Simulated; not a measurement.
**LuSb: structure and electronic properties**

This session takes LuSb and sets out to relax cell and atoms and compute bands, density of states and charges.

Method: DFT LDA, scalar-relativistic, plane waves, PAW.

**Measured values to compare with.**

All the values come from films grown by molecular-beam epitaxy on GaSb(001) [1, 2]. The substrate's lattice parameter is about 0.7% larger than that of LuSb [2], so a coherent film would be under slight in-plane tension.

Shubnikov–de Haas (SdH) oscillations at 2 K give Fermi wavevectors for films of two thicknesses. From 40 to 20 monolayers, the hole pocket β at Γ shrinks from 0.1504 to 0.1436 Å⁻¹, while the electron pocket α at X, along its semi-minor axis, barely changes, from 0.112 to 0.1107 Å⁻¹ [1]. The source attributes the change in electronic structure to dimensional confinement [1]. The 40-monolayer values are therefore the ones to set beside a bulk calculation; the thinner film calls for a slab.

Effective masses come from two techniques. Thermal damping of the SdH oscillations gives 0.19 mₑ for α and 0.22 mₑ for β in a 14.2 nm film [2]. These are cyclotron masses, to be compared with a calculated orbital average. Parabolic fits to photoemission bands give masses along single directions: 0.09 and 1.02 mₑ along the minor and major axes of α, 0.26 mₑ for β along [100], and 0.45 and 0.36 mₑ for the hole pocket δ along [100] and [110] [2]. Spin–orbit coupling is essential in calculating the hole masses, since it splits the Sb 5p bands at Γ by several tenths of an eV.

A Bloch–Grüneisen description of the resistivity gives a Debye temperature of 267 K, far below that of single crystals [2]. It comes from a thin film with growth defects and is doubtful as a test of bulk phonons.

Sources

[1] "Controlling magnetoresistance by tuning semimetallicity through dimensional confinement and heteroepitaxy" (2020, arXiv:2002.06167)
[2] "Weak antilocalization in quasi-two-dimensional electronic states of epitaxial LuSb thin films" (2019, arXiv:1902.00048)

Compared below:

“Electronic structure of RSb (R = Y, Ce, Gd, Dy, Ho, Tm, Lu) studied by angle-resolved photoemission spectroscopy”, 2017, arxiv:1704.06237 quotes, for a bulk crystal of LuSb: lattice constant a 6.06 Å.

The results are compared with them further down.

## (1) The starting structure

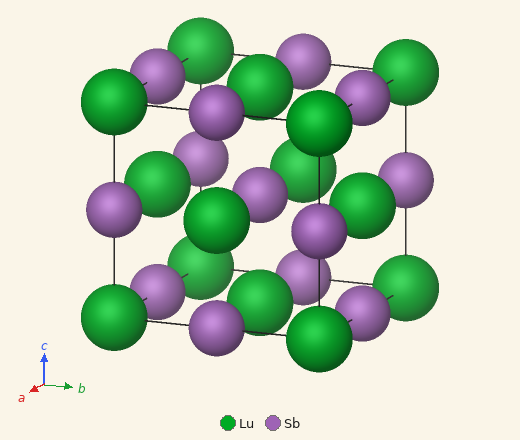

Start, viewed slightly off an axis; lutetium green, antimony purple. Atoms on the faces are drawn again on the opposite ones. The cell drawn here is the conventional one.

As a file:

```xyz
2
Lattice="0.0000 3.0393 3.0393 3.0393 0.0000 3.0393 3.0393 3.0393 0.0000" Properties=species:S:1:pos:R:3 pbc="T T T"
Lu    0.0000    0.0000    0.0000
Sb    3.0393    3.0393    3.0393
```

Source of the structure: the Materials Project (structure only).

## (2) Probe: one point at the start

input.yaml reads:

```yaml
crystal:
  lattice:
    - [0.0, 3.0393308489, 3.0393308489]
    - [3.0393308489, 0.0, 3.0393308489]
    - [3.0393308489, 3.0393308489, 0.0]
  atoms:
    - { symbol: Lu, position: [0.0, 0.0, 0.0] }
    - { symbol: Sb, position: [0.5, 0.5, 0.5] }
basis:
  ecutwfc: 420
kpoints:
  mp_grid: { grid: [6, 6, 6] }
hamiltonian:
  xc: lda
scf:
  occupations: { method: gaussian, width: 0.1 }
output:
  forces: true
  stress: true
  eigenvalues: true
```

The run is started by

```console
$ dft run input.yaml --threads 1 --pin off --max-ram 2560MiB --backend cpu --events-out ev --progress --plain --runs-dir out
```

The program printed, cut to the lines that bear on the results:

```text
Warning: RAYON_NUM_THREADS=1 ignored (pool sized by the plan → 1); use --threads N
[...]
Pseudopotentials: kind: paw
Pseudopotential: Lu, paw, valence charge 25, recommended cutoff 420 eV (normal), Lu.paw
Pseudopotential: Sb, paw, valence charge 15, recommended cutoff 420 eV (normal), Sb.paw
Functional definition: SPW92
[...]
Crystal: 2 atoms, lattice volume = 56.152 Å³
Basis set: ecut = 420 eV, 1067 PW (Γ)
Bands: 24, of which v1, the nominal top of the filled ones, is band 20 counted from 1 (19 counted from 0)
Symmetry: 48 space group operations
Space group: Fm-3m (ITA 225), of the structure as read, at distance tolerance 3.8e-5 Å
k-points: 16 of 216
[...]
SCF iter   7: F=-20830.843459 eV  HF=-20830.843459 eV  |F-HF|=4.99e-8  |Δ(HF+E_count)|=   1.36e-7  Δρ=9.36e-6  dr2=5.60e-8  ethr=2.50e-10  ⟨swp⟩=7.9  Hψ=2753  notcnv=0
[...]
SCF converged after 7 iterations
Free energy (F): -20830.843459 eV
[...]
E sigma→0 (E₀):  -20830.841703 eV
Entropy (-TS):   -0.003514 eV (-1.757 meV/atom)
Fermi energy:    11.847602 eV
[...]
--- Forces (eV/Å), atoms counted from 1 ---
  atom   1  Lu     0.00000000    -0.00000000    -0.00000000
  atom   2  Sb     0.00000000    -0.00000000    -0.00000000
[...]
--- Stress (GPa, compression-positive) ---
       -4.613763       0.000000       0.000000
       -0.000000      -4.613763       0.000000
       -0.000000       0.000000      -4.613763
  P = ⅓ Tr σ = -4.6138 GPa (-46.138 kbar)
--- Band table (eV; the first three rows and the last of 16) ---
[... band rows left out ...]
[...]
```

Run time: 3.2 s. Hardware: 1 thread of Intel Xeon at 2.50GHz (Skylake/Cascade Lake), shared host; peak memory 0.34 GiB.

Read-out: pressure -4.6 GPa, largest force 0.00 eV/Å, gap on this mesh none (metal). The gap decides the next run's mesh: 12×12×12 points.

(Continued in part 2 of 3.)
